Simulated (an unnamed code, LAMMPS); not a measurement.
**Glassy 75SrO-25TiO2 (mol %) (63 atoms): a short ab initio trajectory**

Wanted: a short trajectory of glassy 75SrO-25TiO2 (mol %) (63 atoms) with its pair distributions.

Program: the unnamed code. Level of theory: Kohn-Sham DFT, revPBE, PAW (set soft_2), plane waves. Results are calculated unless marked as measured.

## Step 1: The structure

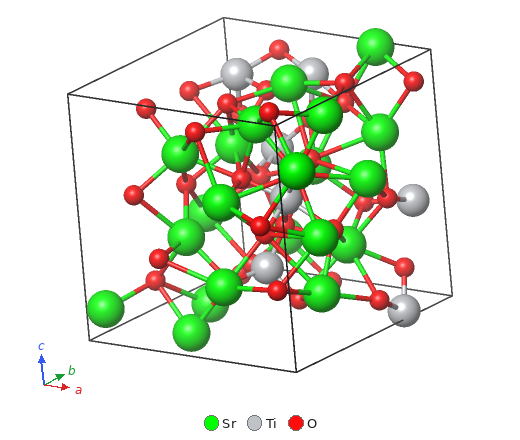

Start, viewed slightly off an axis; strontium green, titanium light grey, oxygen red.

The cell holds 63 atoms: 21 Sr, 7 Ti and 35 O. Its edges and angles: a = 9.991 Å, b = 9.991 Å, c = 9.991 Å, α = 90.0°, β = 90.0°, γ = 90.0°. 63 atoms (21 Sr, 7 Ti, 35 O) placed at random at 4.92 g/cm³, melted at 4000 K for 10 ps at fixed volume with the Morse and Coulomb pair potential with partial charges (Pedone, Malavasi, Menziani, Cormack and Segre, J. Phys. Chem. B 110, 11780 (2006)). Quenched from 4000 K to 300 K at 25 K/ps and fixed volume, held 10 ps at zero pressure.

What the set-up can't give: The quench rate of 25 K/ps far exceeds what a furnace or splat quench reaches, so expect more defects and frozen-in strain than in a real sample. The starting topology of bonds comes from the classical model. The Brillouin zone is sampled at Γ only, in a cell whose shortest periodic width is 10 Å.

## Step 2: Making the structure

A classical potential supplies the starting structure, since it reaches far longer times than DFT.

This step: classical MD, Morse and Coulomb pair potential with partial charges (Pedone, Malavasi, Menziani, Cormack and Segre, J. Phys. Chem. B 110, 11780 (2006)) (LAMMPS 22 Jul 2025 - Update 4).

Input file in.lmp:

```
# melt-quench of Sr21Ti7O35
units metal
atom_style charge
boundary p p p
region box block 0 9.7401 0 9.7401 0 9.7401
create_box 3 box
mass 1 87.6200   # Sr
mass 2 47.8670   # Ti
mass 3 15.9990   # O
create_atoms 1 random 21 629582 NULL overlap 1.5 maxtry 2000
create_atoms 2 random 7 629589 NULL overlap 1.5 maxtry 2000
create_atoms 3 random 35 629596 NULL overlap 1.5 maxtry 2000
pair_style hybrid/overlay pedone 5.5 coul/long 8.0
pair_coeff * * coul/long
pair_coeff 1 3 pedone 0.019623 1.886000 3.328330 3   # Sr-O
pair_coeff 2 3 pedone 0.024235 2.254703 2.708943 1   # Ti-O
pair_coeff 3 3 pedone 0.042395 1.379316 3.618701 22   # O-O
set type 1 charge 1.2
set type 2 charge 2.4
set type 3 charge -1.2
kspace_style pppm 1.0e-4
neigh_modify delay 0 every 1 check yes
thermo_style custom step time temp pe press density
thermo_modify norm yes
timestep 0.002
thermo 100
min_style cg
minimize 1e-4 1e-4 200 2000
reset_timestep 0
velocity all create 4000 629583 mom yes dist gaussian
fix lim all nve/limit 0.05
fix lan all langevin 4000 4000 0.2 629584 zero yes
thermo 500
run 1000 post no
# [... 7 lines left out ...]
fix md all nvt temp 4000 300 0.2
run 74000 post no
unfix md
thermo 1666
fix md all npt temp 300 300 0.2 iso 0 0 2
run 5000 post no
unfix md
write_dump all custom glass.dump id type xs ys zs modify sort id
```

On the command line:

```bash
$ lmp -in in.lmp -log none -nocite
```

Numbers of over 12 decimals in the logs are rounded to 6 here.

Output:

```text
LAMMPS (22 Jul 2025 - Update 4)
Created orthogonal box = (0 0 0) to (9.7401 9.7401 9.7401)
Created 21 atoms
Created 7 atoms
Created 35 atoms
PPPM initialization ...
  G vector (1/distance) = 0.37597014
  grid = 10 10 10
  estimated relative force accuracy = 5.9048133e-05
   Step          Time           Temp          PotEng         Press         Density
         0   0              0              0.46321677     1118157.7      4.9150135
        80   0.16           0             -9.4455544      76135.436      4.9150135
Minimization stats:
  Stopping criterion = energy tolerance
  Energy initial, next-to-last, final =
     0.463216767985642  -9.44464686211942   -9.4455544226194
  Force two-norm initial, final = 258.00664 1.3987202
  Iterations, force evaluations = 80 110
   Step          Time           Temp          PotEng         Press         Density
         0   0              4000          -9.4455544      113190.3       4.9150135
       500   1              2517.6724     -9.1821889      147322.29      4.9150135
      1000   2              2215.8651     -9.1664522      138863.65      4.9150135
   Step          Time           Temp          PotEng         Press         Density
      1000   2              2215.8651     -9.1664522      138863.65      4.9150135
      1666   3.332          4359.817      -8.8961203      190680.49      4.9150135
      2499   4.998          3735.1289     -8.9134981      193494.7       4.9150135
      3332   6.664          3329.9379     -8.9790612      194614.5       4.9150135
      4165   8.33           3727.3113     -8.8125051      176928.32      4.9150135
      4998   9.996          4451.3588     -8.9467928      186604.09      4.9150135
      5831   11.662         3155.5367     -8.9475457      177493.13      4.9150135
[... 1 line left out ...]
   Step          Time           Temp          PotEng         Press         Density
[... 12 lines left out ...]
   Step          Time           Temp          PotEng         Press         Density
[... 1 line left out ...]
     81634   163.268        321.75026     -9.5027304      1929.768       4.5979455
     83300   166.6          327.79989     -9.5075183      13061.789      4.618333
     84966   169.932        355.63838     -9.5077351     -5284.5247      4.541123
     85000   170            333.87648     -9.5043411     -4587.5072      4.5536801
```

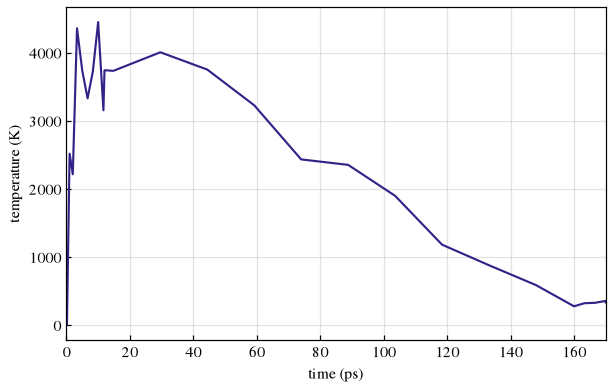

Temperature against time.

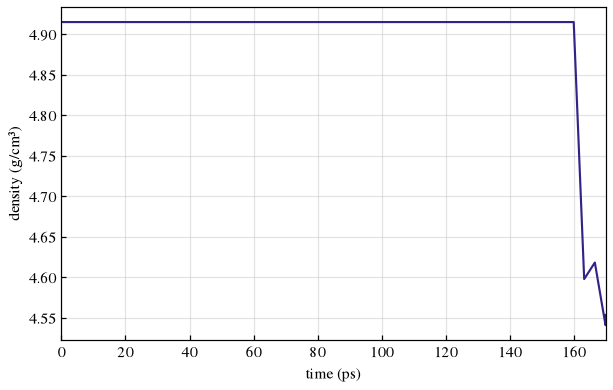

Density, plotted against time.

## Step 3: Dynamics at 600 K

A Langevin thermostat couples each atom to a heat bath, at the price of damped dynamics. The time step is 1.0 fs.

Input file input.yaml:

```yaml
crystal:
  lattice:
    - [9.9912, 0.0, 0.0]
    - [0.0, 9.9912, 0.0]
    - [0.0, 0.0, 9.9912]
  atoms:
    - { symbol: Sr, position: [0.61089, 0.09024, 0.26683] }
    - { symbol: Sr, position: [0.86851, 0.80955, 0.70562] }
    - { symbol: Sr, position: [0.99085, 0.12279, 0.77768] }
    - { symbol: Sr, position: [0.98329, 0.23912, 0.47007] }
    - { symbol: Sr, position: [0.89212, 0.33455, 0.20204] }
    - { symbol: Sr, position: [0.55916, 0.76696, 0.54296] }
    - { symbol: Sr, position: [0.75329, 0.97242, 0.9863] }
    - { symbol: Sr, position: [0.90999, 0.42276, 0.90079] }
    - { symbol: Sr, position: [0.34276, 0.56519, 0.66225] }
    - { symbol: Sr, position: [0.78227, 0.65749, 0.28562] }
    - { symbol: Sr, position: [0.62641, 0.09763, 0.60951] }
    - { symbol: Sr, position: [0.21837, 0.48959, 0.02639] }
    - { symbol: Sr, position: [0.32894, 0.21895, 0.00583] }
    - { symbol: Sr, position: [0.06348, 0.03755, 0.12467] }
    - { symbol: Sr, position: [0.30369, 0.27027, 0.37496] }
    - { symbol: Sr, position: [0.32032, 0.25766, 0.718] }
    - { symbol: Sr, position: [0.12121, 0.63373, 0.33656] }
    - { symbol: Sr, position: [0.57096, 0.65026, 0.91513] }
    - { symbol: Sr, position: [0.63806, 0.33922, 0.8542] }
    - { symbol: Sr, position: [0.98211, 0.56661, 0.60761] }
    - { symbol: Sr, position: [0.35322, 0.81823, 0.21503] }
    - { symbol: Ti, position: [0.53287, 0.46377, 0.21979] }
    - { symbol: Ti, position: [0.96996, 0.73344, 0.0185] }
    - { symbol: Ti, position: [0.18992, 0.81204, 0.85269] }
    - { symbol: Ti, position: [0.68922, 0.42249, 0.53529] }
    - { symbol: Ti, position: [0.45232, 0.94673, 0.84621] }
    - { symbol: Ti, position: [0.90105, 0.93413, 0.39536] }
    - { symbol: Ti, position: [0.2519, 0.94347, 0.52095] }
    - { symbol: O, position: [0.87516, 0.46299, 0.42031] }
    - { symbol: O, position: [0.15703, 0.85235, 0.67273] }
    - { symbol: O, position: [0.69475, 0.58714, 0.64298] }
    - { symbol: O, position: [0.13544, 0.26894, 0.1774] }
    - { symbol: O, position: [0.98747, 0.8949, 0.90074] }
    - { symbol: O, position: [0.18514, 0.44832, 0.51962] }
    - { symbol: O, position: [0.51032, 0.12211, 0.87366] }
    - { symbol: O, position: [0.52928, 0.359, 0.61304] }
    - { symbol: O, position: [0.81529, 0.34138, 0.67551] }
    - { symbol: O, position: [0.4093, 0.97033, 0.65225] }
    - { symbol: O, position: [0.68874, 0.27306, 0.43547] }
    - { symbol: O, position: [0.15852, 0.7697, 0.04966] }
    - { symbol: O, position: [0.26822, 0.98715, 0.90809] }
    - { symbol: O, position: [0.9168, 0.75814, 0.46068] }
    - { symbol: O, position: [0.38587, 0.55741, 0.18721] }
    - { symbol: O, position: [0.36413, 0.76764, 0.82379] }
    - { symbol: O, position: [0.63522, 0.89717, 0.76824] }
    - { symbol: O, position: [0.42421, 0.44373, 0.87842] }
    - { symbol: O, position: [0.66296, 0.48261, 0.10286] }
    - { symbol: O, position: [0.47892, 0.29271, 0.20788] }
    - { symbol: O, position: [0.29759, 0.76893, 0.46719] }
    - { symbol: O, position: [0.87138, 0.01942, 0.57027] }
    - { symbol: O, position: [0.69383, 0.89247, 0.3747] }
    - { symbol: O, position: [0.36426, 0.01552, 0.37377] }
    - { symbol: O, position: [0.49962, 0.89422, 0.0252] }
    - { symbol: O, position: [0.81379, 0.68723, 0.93663] }
    - { symbol: O, position: [0.58794, 0.52714, 0.37981] }
    - { symbol: O, position: [0.09328, 0.94667, 0.37635] }
    - { symbol: O, position: [0.81836, 0.20134, 0.9693] }
    - { symbol: O, position: [0.18619, 0.1182, 0.57708] }
    - { symbol: O, position: [0.912, 0.83136, 0.15606] }
    - { symbol: O, position: [0.9872, 0.56614, 0.11525] }
    - { symbol: O, position: [0.87578, 0.08441, 0.28896] }
    - { symbol: O, position: [0.09398, 0.63244, 0.82822] }
    - { symbol: O, position: [0.1313, 0.30988, 0.86157] }
kpoints:
  mp_grid: { grid: [1, 1, 1] }
hamiltonian:
  xc: revpbe
scf:
  occupations: { method: fermi_dirac, width: 0.05 }
output:
  forces: true
md:
  timestep: 1.0
  n_steps: 327
  ensemble: nvt_langevin
  temperature: 600
  initial_velocities: maxwell_boltzmann
  seed: 4567
```

On the command line:

```bash
$ dft run input.yaml --threads 4 --pin off --max-ram 8192MiB --backend cpu --events-out ev --progress --plain --runs-dir out
```

Output:

```text
Warning: md: disabling space-group detection — thermal motion breaks the input geometry's symmetry, so no spatial operation reduces the k-mesh or symmetrises the density; time reversal is kept, so that k and −k are solved as one point where they differ and the mesh holds both, and exact exchange and, on two spinor components, a DFT+U term hold to it where the run has them: [...]
Engine: dft, aarch64-unknown-linux-gnu
Pseudopotentials: kind: paw
Pseudopotential: Sr, paw, valence charge 10, recommended cutoff 420 eV (normal), Sr.paw
Pseudopotential: Ti, paw, valence charge 12, recommended cutoff 420 eV (normal), Ti.paw
Pseudopotential: O, paw, valence charge 6, recommended cutoff 420 eV (normal), O.paw
[... 5 lines on functional and potentials left out ...]
Crystal: 63 atoms, lattice volume = 997.362 Å³
Basis set: ecut = 420 eV, 19549 PW (Γ), exchange–correlation on 144×144×144 points (8 copies of the dense FFT grid, shifted against one another)
Bands: 315, of which v1, the nominal top of the filled ones, is band 252 counted from 1 (251 counted from 0)
Symmetry: 1 space group operations
k-points: 1
[... 10 lines on functional and potentials left out ...]
Initial density: superposition of atomic densities (neutral atoms: chi_scale 0, normalization atom), corrected by the library's trained network
Initial wavefunctions: pseudopotential atomic-orbital guess
Functional: x = revpbe(κ = 1.245, μ = 0.219515), c = pbe(β = 0.066725)
SCF iter   1: F=—  HF=-112035.768721 eV  |F-HF|=—  |Δ(HF+E_count)|=         —  Δρ=4.65e-3  dr2=2.59e-1  ethr=1.77e-3  ⟨swp⟩=8.0  Hψ=1567  notcnv=0  defer=19
preconditioner: auto → Resta (q_TF=auto, 2.435 Å⁻¹)  ε∞=4.2  [insulator: Δε(μ)=2.968 eV  Ē_g=13.273 eV  σ=0.050 eV  W_gap=1.00  n_scr=250 (ndim 8)  ℏωp=23.7 eV  f_vac=0.029  D(μ)=0.00/eV (n_scr^D=0)  ε∞_Penn≈4.2]
SCF iter   2: F=—  HF=-112035.740789 eV  |F-HF|=—  |Δ(HF+E_count)|=   2.79e-2  Δρ=2.77e-3  dr2=4.22e-2  ethr=5.15e-5  ⟨swp⟩=2.0  Hψ=483  notcnv=0  defer=54
SCF iter   3: F=—  HF=-112035.741146 eV  |F-HF|=—  |Δ(HF+E_count)|=   3.57e-4  Δρ=1.18e-3  dr2=1.50e-2  ethr=8.38e-6  ⟨swp⟩=2.0  Hψ=383  notcnv=0  defer=54
SCF iter   4: F=—  HF=-112035.744551 eV  |F-HF|=—  |Δ(HF+E_count)|=   3.40e-3  Δρ=7.98e-4  dr2=8.54e-3  ethr=2.98e-6  ⟨swp⟩=2.0  Hψ=481  notcnv=0  defer=54
SCF iter   5: F=—  HF=-112035.744459 eV  |F-HF|=—  |Δ(HF+E_count)|=   9.17e-5  Δρ=2.28e-4  dr2=9.42e-4  ethr=1.69e-6  ⟨swp⟩=2.0  Hψ=365  notcnv=0  defer=54
SCF iter   6: F=—  HF=-112035.744789 eV  |F-HF|=—  |Δ(HF+E_count)|=   3.30e-4  Δρ=1.24e-4  dr2=2.05e-4  ethr=1.87e-7  ⟨swp⟩=2.0  Hψ=467  notcnv=0  defer=54
SCF iter   7: F=—  HF=-112035.744909 eV  |F-HF|=—  |Δ(HF+E_count)|=   1.20e-4  Δρ=8.40e-5  dr2=7.92e-5  ethr=4.08e-8  ⟨swp⟩=2.0  Hψ=462  notcnv=0  defer=54
SCF iter   8: F=—  HF=-112035.745266 eV  |F-HF|=—  |Δ(HF+E_count)|=   3.57e-4  Δρ=3.95e-5  dr2=1.87e-5  ethr=1.57e-8  ⟨swp⟩=2.0  Hψ=511  notcnv=0  defer=54
SCF iter   9: F=—  HF=-112035.747249 eV  |F-HF|=—  |Δ(HF+E_count)|=   1.98e-3  Δρ=1.40e-5  dr2=2.62e-6  ethr=3.72e-9  ⟨swp⟩=2.0  Hψ=418  notcnv=0  defer=55
SCF iter  10: F=—  HF=-112035.747254 eV  |F-HF|=—  |Δ(HF+E_count)|=   4.99e-6  Δρ=1.60e-5  dr2=2.62e-6  ethr=5.19e-10  ⟨swp⟩=2.0  Hψ=462  notcnv=0  defer=55
SCF iter  11: F=—  HF=-112035.747254 eV  |F-HF|=—  |Δ(HF+E_count)|=   2.54e-7  Δρ=3.39e-6  dr2=1.48e-7  ethr=5.19e-10  ⟨swp⟩=2.0  Hψ=414  notcnv=0  defer=55
SCF iter  12: F=—  HF=-112035.747254 eV  |F-HF|=—  |Δ(HF+E_count)|=   1.80e-7  Δρ=2.94e-6  dr2=1.06e-7  ethr=1.25e-11  ⟨swp⟩=4.0  Hψ=1009  notcnv=0
SCF iter  13: F=-112035.747254 eV  HF=-112035.747254 eV  |F-HF|=5.89e-9  |Δ(HF+E_count)|=   2.34e-8  Δρ=1.24e-6  dr2=1.69e-8  ethr=1.25e-11  ⟨swp⟩=3.0  Hψ=1079  notcnv=0
SCF 1 converged in 13 iterations: F = -112035.747254 eV  dr2 = 1.69e-8
  greatest PAW one-centre occupation: 0.999 electrons in one spin orbital (limit 2), on the Ti atom at site 25 (counted from 0), in its partial waves of l = 0
md step     0: t =     0.00 fs  T =   590.5 K  F+E_penalty+E_count = -112035.74725436 eV  E_kin = 4.808472 eV  (13 SCF iters)
[... from here on, the SCF cycles and remarks between the steps are left out ...]
md step     1: t =     1.00 fs  T =   596.2 K  F+E_penalty+E_count = -112035.80334855 eV  E_kin = 4.855430 eV  (9 SCF iters)
md step     2: t =     2.00 fs  T =   575.4 K  F+E_penalty+E_count = -112035.87480735 eV  E_kin = 4.685796 eV  (9 SCF iters)
md step     3: t =     3.00 fs  T =   591.2 K  F+E_penalty+E_count = -112035.95295337 eV  E_kin = 4.814253 eV  (9 SCF iters)
md step     4: t =     4.00 fs  T =   595.1 K  F+E_penalty+E_count = -112036.03162461 eV  E_kin = 4.845948 eV  (9 SCF iters)
md step     5: t =     5.00 fs  T =   610.7 K  F+E_penalty+E_count = -112036.11363081 eV  E_kin = 4.972780 eV  (6 SCF iters)
md step     6: t =     6.00 fs  T =   628.5 K  F+E_penalty+E_count = -112036.19572483 eV  E_kin = 5.118303 eV  (6 SCF iters)
md step     7: t =     7.00 fs  T =   643.0 K  F+E_penalty+E_count = -112036.26656622 eV  E_kin = 5.236381 eV  (6 SCF iters)
md step     8: t =     8.00 fs  T =   680.7 K  F+E_penalty+E_count = -112036.32085275 eV  E_kin = 5.543344 eV  (6 SCF iters)
md step     9: t =     9.00 fs  T =   667.0 K  F+E_penalty+E_count = -112036.34857421 eV  E_kin = 5.431367 eV  (6 SCF iters)
md step    10: t =    10.00 fs  T =   663.1 K  F+E_penalty+E_count = -112036.34591551 eV  E_kin = 5.399845 eV  (9 SCF iters)
md step    11: t =    11.00 fs  T =   645.2 K  F+E_penalty+E_count = -112036.31770430 eV  E_kin = 5.254165 eV  (6 SCF iters)
md step    12: t =    12.00 fs  T =   657.3 K  F+E_penalty+E_count = -112036.26134817 eV  E_kin = 5.352901 eV  (6 SCF iters)
md step    13: t =    13.00 fs  T =   644.0 K  F+E_penalty+E_count = -112036.17023053 eV  E_kin = 5.244391 eV  (6 SCF iters)
md step    14: t =    14.00 fs  T =   618.9 K  F+E_penalty+E_count = -112036.05154716 eV  E_kin = 5.039872 eV  (6 SCF iters)
md step    15: t =    15.00 fs  T =   596.2 K  F+E_penalty+E_count = -112035.91692303 eV  E_kin = 4.855462 eV  (7 SCF iters)
md step    16: t =    16.00 fs  T =   576.4 K  F+E_penalty+E_count = -112035.76618719 eV  E_kin = 4.694037 eV  (6 SCF iters)
md step    17: t =    17.00 fs  T =   566.5 K  F+E_penalty+E_count = -112035.60152902 eV  E_kin = 4.613505 eV  (6 SCF iters)
md step    18: t =    18.00 fs  T =   554.6 K  F+E_penalty+E_count = -112035.43352176 eV  E_kin = 4.516243 eV  (6 SCF iters)
md step    19: t =    19.00 fs  T =   538.5 K  F+E_penalty+E_count = -112035.26913990 eV  E_kin = 4.384892 eV  (6 SCF iters)
md step    20: t =    20.00 fs  T =   509.1 K  F+E_penalty+E_count = -112035.11550458 eV  E_kin = 4.145771 eV  (10 SCF iters)
md step    21: t =    21.00 fs  T =   488.7 K  F+E_penalty+E_count = -112034.98108688 eV  E_kin = 3.979625 eV  (6 SCF iters)
md step    22: t =    22.00 fs  T =   478.1 K  F+E_penalty+E_count = -112034.86561304 eV  E_kin = 3.893641 eV  (7 SCF iters)
md step    23: t =    23.00 fs  T =   485.6 K  F+E_penalty+E_count = -112034.76967663 eV  E_kin = 3.954720 eV  (6 SCF iters)
[...]
md step   320: t =   320.00 fs  T =   604.4 K  F+E_penalty+E_count = -112036.60332736 eV  E_kin = 4.921959 eV  (9 SCF iters)
md step   321: t =   321.00 fs  T =   614.6 K  F+E_penalty+E_count = -112036.55830700 eV  E_kin = 5.004714 eV  (6 SCF iters)
md step   322: t =   322.00 fs  T =   609.1 K  F+E_penalty+E_count = -112036.50529358 eV  E_kin = 4.960451 eV  (6 SCF iters)
md step   323: t =   323.00 fs  T =   602.8 K  F+E_penalty+E_count = -112036.45458488 eV  E_kin = 4.909112 eV  (6 SCF iters)
md step   324: t =   324.00 fs  T =   578.8 K  F+E_penalty+E_count = -112036.40828952 eV  E_kin = 4.713082 eV  (6 SCF iters)
md step   325: t =   325.00 fs  T =   577.1 K  F+E_penalty+E_count = -112036.36509000 eV  E_kin = 4.699884 eV  (6 SCF iters)
md step   326: t =   326.00 fs  T =   583.1 K  F+E_penalty+E_count = -112036.32234095 eV  E_kin = 4.748187 eV  (6 SCF iters)
md step   327: t =   327.00 fs  T =   574.1 K  F+E_penalty+E_count = -112036.28491783 eV  E_kin = 4.675057 eV  (9 SCF iters)
SCF converged after 9 iterations
Free energy (F): -112036.284918 eV
Harris-Foulkes:  -112036.284918 eV  (|F-HF|=3.83e-8)
Internal energy: -112036.284918 eV  (E = F + TS)
E sigma→0 (E₀):  -112036.284918 eV
Fermi energy:    9.338262 eV
--- Per-component energies (eV) ---
  E_band       = -2967.264209
  E_kinetic    = 13263.785983
  E_local      = -35071.905677  (includes V_loc(G=0)·N_el)
  E_nonlocal   = 5903.361344
  E_hartree    = 11903.982052
  E_xc         = -6980.418495
  E_vxc        = -7631.825040  (∫ρ·V_xc dr)
  E_paw        = -69578.212166  (= ΣΔE_a)
  E_vpaw       = -3238.734917  (= ΣTr[D̂ρ^β])
  E_aug_tail   = 0.085401  (compensation charges beyond the density's cutoff)
  E_ewald      = -31475.149514
  E_core_change = -1.813845  (= ΣΔE_core)
  E_smearing   = -0.000000  (= −TS)
  E_closure    = -0.000000  (closes the sum)
  Σ components = -112036.284918   (vs F -112036.284918, Δ=0.00e0)
--- Forces (eV/Å), atoms counted from 1 ---
  atom   1  Sr    -0.02419623     0.41277129     0.41658124
  atom   2  Sr    -1.08098110     0.10698544     0.16231860
  atom   3  Sr    -0.23731488     0.76391456    -0.34214980
  atom   4  Sr    -0.92735782     0.94490723    -0.00410303
  atom   5  Sr    -1.77890880    -0.24710719     0.55763873
  atom   6  Sr     0.81087967     0.25857413    -1.17322583
  atom   7  Sr     0.72568278    -0.09356744     0.41062965
  atom   8  Sr     0.38174441    -0.27269574    -0.74611895
  atom   9  Sr    -0.48888872    -0.90295020    -0.56856679
  atom  10  Sr    -1.70439345    -0.94689042    -1.43772079
  atom  11  Sr    -0.44994447     0.15782625     0.06888009
  atom  12  Sr     1.24720714     0.21003609    -0.06103793
  atom  13  Sr    -0.17565299     0.17558524     0.14849631
  atom  14  Sr     0.20420269     0.15963392    -0.14065544
[...]
atom  62  O     -0.43960548     0.98663370    -0.11104394
  atom  63  O      0.37914634     0.22719935    -0.38268324
  max |Σ_I F_I| component: 6.33e-5 eV/Å
--- MD trajectory: 327 steps, t = 0.0 → 327.0 fs ---
  final state: T = 574.1 K   F+E_penalty+E_count = -112036.28491783 eV   E_kin = 4.675057 eV
```

Run time: 29 min. Hardware: 4 threads of Arm Neoverse V2, shared host; peak memory 1.3 GiB.

The program notes that it switched symmetry off.

[end of part 1 of 3]

[Logs are printed without paths, hosts, clocks, repeated set-up lines and the standing remarks that a program may print on its own settings, such as how far it seeks lower states.]

[Hosts, paths, dates, database ids (printed as entryN), source tags and the programs' standing remarks are cut or masked in the printed files.]
